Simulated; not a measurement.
# AlP (singlet): wave-function methods side by side at distance Al1–P2 = 3.305 Å, cc-pVDZ, part 2 of 2

Gaussian basis; cc-pVDZ, core rule «outside noble gas», up to 10 orbitals frozen. The steps go on from the part before.

### 11 CASSCF and NEVPT2, 2 electrons in 2 orbitals

in.yaml

```yaml
crystal:
  periodic: [false, false, false]
  atoms:
    - {symbol: Al, position_ang: [0.000000, 0.000000, 0.000000]}
    - {symbol: P, position_ang: [0.000000, 0.000000, 3.305000]}
basis:
  gaussian: {orbitals: cc-pVDZ}
correlation: {method: sc_nevpt2, electrons: outside_noble_gas, active_space: {window: {electrons: 2, orbitals: 2}}}
```

Run with:

```bash
$ dft run in.yaml --threads 1 --pin off --events-out ev --progress --plain --max-ram 2393MiB
```

The program printed (excerpt; [...] marks lines left out):

```text
Functional definition: HF
  name "HF"
  cite "Fock, Z. Phys. 61, 126 (1930) doi:10.1007/BF01340294"
  parent pbe
[...]
374 factors; integrals over basis functions are off by at most 6.1e-4 eV
[...]
mean field -15850.86297300 eV, -582.5084701568 hartree, gradient 2.7e-6 eV, S^2 0.000000; 9 other end points of the search recorded, 0 dependent functions left out; unrestricted orbitals would lower it
reference -15850.86297300 eV, -582.5084701568 hartree; 14, 14 occupied and 22, 22 virtual orbitals, 374 factors
state -15851.44571760 eV, -582.5298856259 hartree
state -15851.44571760 eV, -582.5298856259 hartree; corrected -15854.88481453 eV, -582.6562701069 hartree
state -15851.36691452 eV, -582.5269896663 hartree
state -15851.36691452 eV, -582.5269896663 hartree; corrected -15854.50761088 eV, -582.6424081286 hartree
state -15851.44571760 eV, -582.5298856259 hartree; corrected -15854.88481453 eV, -582.6562701069 hartree
state -15851.28410454 eV, -582.5239464555 hartree
state -15851.28410454 eV, -582.5239464555 hartree; corrected -15854.37130986 eV, -582.6373991584 hartree
state -15851.44571760 eV, -582.5298856259 hartree; corrected -15854.88481453 eV, -582.6562701069 hartree
[...]
Total energy: -15854.88481453 eV, -582.6562701069 hartree
```

It took 1.7 s on 1 thread of Arm Neoverse V1, shared host.

From the report: 2 determinants; active occupations 1.00, 1.00.

### 12 CASSCF and MRCISD+Q, 8 electrons in 8 orbitals

in.yaml

```yaml
crystal:
  periodic: [false, false, false]
  atoms:
    - {symbol: Al, position_ang: [0.000000, 0.000000, 0.000000]}
    - {symbol: P, position_ang: [0.000000, 0.000000, 3.305000]}
basis:
  gaussian: {orbitals: cc-pVDZ}
correlation: {method: fic_mrcisd_q, electrons: outside_noble_gas, active_space: {window: {electrons: 8, orbitals: 8}, shells: [{species: Al, l: s, shell: 3}, {species: Al, l: p, shell: 3}, {species: P, l: s, shell: 3}, {species: P, l: p, shell: 3}]}}
```

The command is unchanged.

The program printed (excerpt; [...] marks lines left out):

```text
Functional definition: HF
  name "HF"
  cite "Fock, Z. Phys. 61, 126 (1930) doi:10.1007/BF01340294"
  parent pbe
[...]
651 factors; integrals over basis functions are off by at most 1.7e-7 eV
[...]
mean field -15850.86297690 eV, -582.5084703001 hartree, gradient 1.9e-6 eV, S^2 0.000000; 9 other end points of the search recorded, 0 dependent functions left out; unrestricted orbitals would lower it
reference -15850.86297690 eV, -582.5084703001 hartree; 14, 14 occupied and 22, 22 virtual orbitals, 651 factors
state -15852.81127498 eV, -582.5800689339 hartree
contracted CI cycle   1: correlation 0.00000000 eV, 0.0000000000 hartree, residual 1.10e1 eV
contracted CI cycle   2: correlation -2.82964319 eV, -0.1039874691 hartree, residual 2.39e0 eV
contracted CI cycle   3: correlation -2.96130414 eV, -0.1088259201 hartree, residual 4.88e-1 eV
[...]
contracted CI cycle   8: correlation -2.96723474 eV, -0.1090438654 hartree, residual 4.16e-4 eV
contracted CI cycle   1: correlation 0.00000000 eV, 0.0000000000 hartree, residual 1.10e1 eV
contracted CI cycle   2: correlation -2.82964319 eV, -0.1039874691 hartree, residual 2.39e0 eV
contracted CI cycle   3: correlation -2.96130414 eV, -0.1088259201 hartree, residual 4.88e-1 eV
contracted CI cycle   4: correlation -2.96692639 eV, -0.1090325337 hartree, residual 1.11e-1 eV
contracted CI cycle   5: correlation -2.96721670 eV, -0.1090432024 hartree, residual 2.84e-2 eV
contracted CI cycle   6: correlation -2.96723367 eV, -0.1090438261 hartree, residual 6.65e-3 eV
contracted CI cycle   7: correlation -2.96723468 eV, -0.1090438631 hartree, residual 1.63e-3 eV
contracted CI cycle   8: correlation -2.96723474 eV, -0.1090438654 hartree, residual 4.16e-4 eV
state -15852.81127498 eV, -582.5800689339 hartree; corrected -15856.01876162 eV, -582.6979418940 hartree
Total energy: -15856.01876162 eV, -582.6979418940 hartree
Checks for a lower state left out: starts, orbital_swaps
```

Wall time 5.5 s (1 thread of Arm Neoverse V1, shared host).

From the report: 1,184 determinants; active occupations 2.00, 1.92, 1.87, 1.00, 1.00, 0.10, 0.06, 0.06.

### 13 CASSCF and MRCISD+Q(relaxed), 8 electrons in 8 orbitals

in.yaml

```yaml
crystal:
  periodic: [false, false, false]
  atoms:
    - {symbol: Al, position_ang: [0.000000, 0.000000, 0.000000]}
    - {symbol: P, position_ang: [0.000000, 0.000000, 3.305000]}
basis:
  gaussian: {orbitals: cc-pVDZ}
correlation: {method: fic_mrcisd_q_relaxed, electrons: outside_noble_gas, active_space: {window: {electrons: 8, orbitals: 8}, shells: [{species: Al, l: s, shell: 3}, {species: Al, l: p, shell: 3}, {species: P, l: s, shell: 3}, {species: P, l: p, shell: 3}]}}
```

Same command.

The program printed (excerpt; [...] marks lines left out):

```text
Functional definition: HF
  name "HF"
  cite "Fock, Z. Phys. 61, 126 (1930) doi:10.1007/BF01340294"
  parent pbe
[...]
651 factors; integrals over basis functions are off by at most 1.7e-7 eV
[...]
mean field -15850.86297690 eV, -582.5084703001 hartree, gradient 1.9e-6 eV, S^2 0.000000; 9 other end points of the search recorded, 0 dependent functions left out; unrestricted orbitals would lower it
reference -15850.86297690 eV, -582.5084703001 hartree; 14, 14 occupied and 22, 22 virtual orbitals, 651 factors
state -15852.81127498 eV, -582.5800689339 hartree
contracted CI cycle   1: correlation 0.00000000 eV, 0.0000000000 hartree, residual 1.10e1 eV
contracted CI cycle   2: correlation -2.82964319 eV, -0.1039874691 hartree, residual 2.46e0 eV
contracted CI cycle   3: correlation -2.96954385 eV, -0.1091287238 hartree, residual 7.40e-1 eV
[...]
contracted CI cycle   6: correlation -2.98804461 eV, -0.1098086142 hartree, residual 1.16e-1 eV
contracted CI cycle   7: correlation -2.98860576 eV, -0.1098292361 hartree, residual 7.54e-2 eV
contracted CI cycle   8: correlation -2.98880530 eV, -0.1098365690 hartree, residual 4.92e-2 eV
contracted CI cycle   9: correlation -2.98889028 eV, -0.1098396919 hartree, residual 2.87e-2 eV
contracted CI cycle  10: correlation -2.98892313 eV, -0.1098408989 hartree, residual 1.78e-2 eV
contracted CI cycle  11: correlation -2.98893325 eV, -0.1098412710 hartree, residual 9.95e-3 eV
contracted CI cycle  12: correlation -2.98893628 eV, -0.1098413823 hartree, residual 3.86e-3 eV
contracted CI cycle  13: correlation -2.98893676 eV, -0.1098414000 hartree, residual 1.70e-3 eV
contracted CI cycle  14: correlation -2.98893685 eV, -0.1098414032 hartree, residual 7.13e-4 eV
state -15852.81127498 eV, -582.5800689339 hartree; corrected -15856.04922041 eV, -582.6990612338 hartree
Total energy: -15856.04922041 eV, -582.6990612338 hartree
Checks for a lower state left out: starts, orbital_swaps
```

Run time: 7 s. Hardware: 1 thread of Arm Neoverse V1, shared host.

From the report: 1,184 determinants; active occupations 2.00, 1.92, 1.87, 1.00, 1.00, 0.10, 0.06, 0.06.

### 14 CASSCF and NEVPT2, 8 electrons in 8 orbitals

in.yaml

```yaml
crystal:
  periodic: [false, false, false]
  atoms:
    - {symbol: Al, position_ang: [0.000000, 0.000000, 0.000000]}
    - {symbol: P, position_ang: [0.000000, 0.000000, 3.305000]}
basis:
  gaussian: {orbitals: cc-pVDZ}
correlation: {method: sc_nevpt2, electrons: outside_noble_gas, active_space: {window: {electrons: 8, orbitals: 8}, shells: [{species: Al, l: s, shell: 3}, {species: Al, l: p, shell: 3}, {species: P, l: s, shell: 3}, {species: P, l: p, shell: 3}]}}
```

Launched as before.

The program printed (excerpt; [...] marks lines left out):

```text
Functional definition: HF
  name "HF"
  cite "Fock, Z. Phys. 61, 126 (1930) doi:10.1007/BF01340294"
  parent pbe
[...]
651 factors; integrals over basis functions are off by at most 1.7e-7 eV
[...]
mean field -15850.86297690 eV, -582.5084703001 hartree, gradient 1.9e-6 eV, S^2 0.000000; 9 other end points of the search recorded, 0 dependent functions left out; unrestricted orbitals would lower it
reference -15850.86297690 eV, -582.5084703001 hartree; 14, 14 occupied and 22, 22 virtual orbitals, 651 factors
state -15852.81127498 eV, -582.5800689339 hartree
state -15852.81127498 eV, -582.5800689339 hartree; corrected -15855.21092424 eV, -582.6682544178 hartree
Total energy: -15855.21092424 eV, -582.6682544178 hartree
Checks for a lower state left out: starts, orbital_swaps
```

Run time: 4.2 s. Hardware: 1 thread of Arm Neoverse V1, shared host.

From the report: 1,184 determinants; active occupations 2.00, 1.92, 1.87, 1.00, 1.00, 0.10, 0.06, 0.06.

### 15 Natural occupations

Natural occupations of the CASSCF valence state about the gap (report; correlated orbitals 1 to 8): 1.997, 1.924, 1.873, 0.995, 0.995, 0.100, 0.057, 0.057. The count of effectively unpaired electrons, Σ n²(2 − n)², is 2.14; a single determinant of this spin has 0.

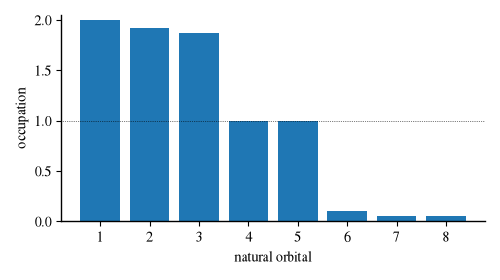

Natural occupations of the CASSCF valence state.

### 16 The ladder

No level here is safe as a reference; RCCSDT(Q) serves as a yardstick only. Rows without a time come out of other runs: HF, MP2 and CCSD of CCSD(T), CCSDT of CCSDT(Q), CASSCF and MRCISD of the multireference runs.

Differences are taken before rounding.

```csv
method,energy from the lowest RHF (kcal/mol),from RCCSDT(Q) (kcal/mol),time
RHF,0.00,+118.91,
UHF,-35.54,+83.37,2 s
RMP2,-80.74,+38.17,
UMP2,-103.76,+15.14,
CISD,-96.24,+22.66,1.1 s
RCCSD,-107.10,+11.81,
UCCSD,-130.05,-11.14,
RCCSD(T),-112.93,+5.98,3 s
UCCSD(T),-136.50,-17.59,12 s
BCCD(T),-112.76,+6.15,3.2 s
RCCSDT,-117.11,+1.80,
UCCSDT,-145.11,-26.20,
RCCSDT(Q),-118.91,0,6.5 s
UCCSDT(Q),-147.13,-28.22,22 s
RCCSDTQ,-118.78,+0.13,87 s
CASSCF pair,-13.44,+105.47,
NEVPT2 pair,-92.75,+26.16,1.7 s
MRCISD pair,-105.11,+13.80,
MRCISD+Q pair,-118.00,+0.91,2.3 s
CASSCF valence,-44.93,+73.98,
NEVPT2 valence,-100.27,+18.64,4.2 s
MRCISD valence,-113.35,+5.55,
MRCISD+Q valence,-118.90,+0.01,5.5 s
MRCISD+Q(relaxed) valence,-119.60,-0.69,7 s
```

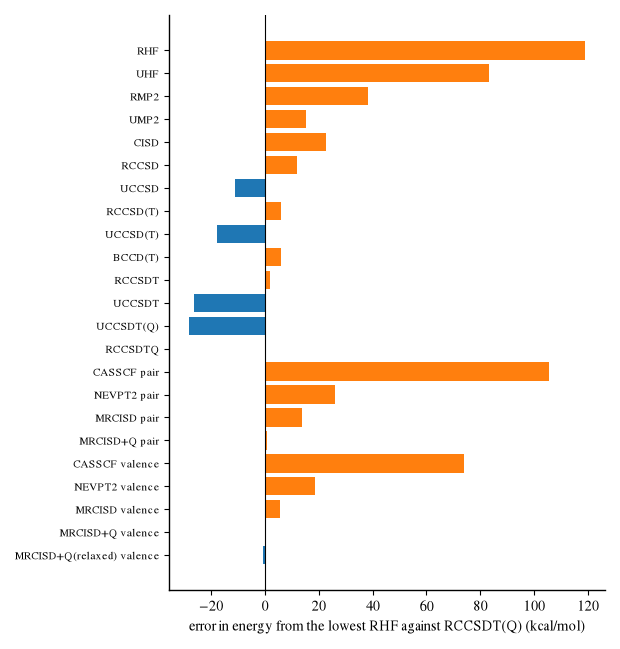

How far each level lands from RCCSDT(Q).

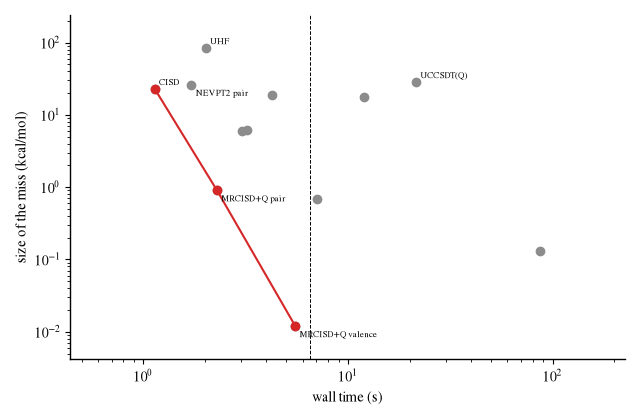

Accuracy for the time spent; red marks the levels that beat every quicker one drawn (of those quicker than the yardstick), and the dashed line is the time of RCCSDT(Q). Only those levels and the largest misses are named. Times are from a shared host.

The program flags UCCSD(T), RCCSDT(Q), UCCSDT(Q), RCCSDTQ as in doubt (see the logs), so the zero of the table is itself unsure.

### 17 Outcome

This closing draws on all 2 parts.

| quantity | value |
| --- | --- |
| RCCSDT(Q) from the RHF energy | -5.1563 eV |
| RMP2 from RCCSDT(Q) | +38.17 kcal/mol |
| UMP2 from RCCSDT(Q) | +15.14 kcal/mol |
| RCCSD from RCCSDT(Q) | +11.81 kcal/mol |
| RCCSD(T) from RCCSDT(Q) | +5.98 kcal/mol |
| UCCSD(T) from RCCSDT(Q) | -17.59 kcal/mol |
| UCCSDT(Q) from RCCSDT(Q) | -28.22 kcal/mol |
| NEVPT2 pair from RCCSDT(Q) | +26.16 kcal/mol |
| MRCISD+Q pair from RCCSDT(Q) | +0.91 kcal/mol |
| NEVPT2 valence from RCCSDT(Q) | +18.64 kcal/mol |
| T1 diagnostic | 0.033 |
| effectively unpaired electrons | 2.14 |

RCCSD(T) misses by +5.98 kcal/mol, 5.0 % of the correlation energy. CCSD(T) misses by +5.98 kcal/mol on the restricted determinant and by -17.59 kcal/mol on the unrestricted one; the two need not hold the same state or core. With 2.1 effectively unpaired electrons against 0 the state is strongly multireference. Coupled cluster took another determinant than the lowest Hartree-Fock one. Warnings: restricted reference is unstable; spin contamination; coupled cluster took another determinant than the lowest; large T1 diagnostic.

The restricted and unrestricted ladders end 1.22 eV apart at CCSDT(Q), so they describe two states, and rows of one don't measure the error of the other.
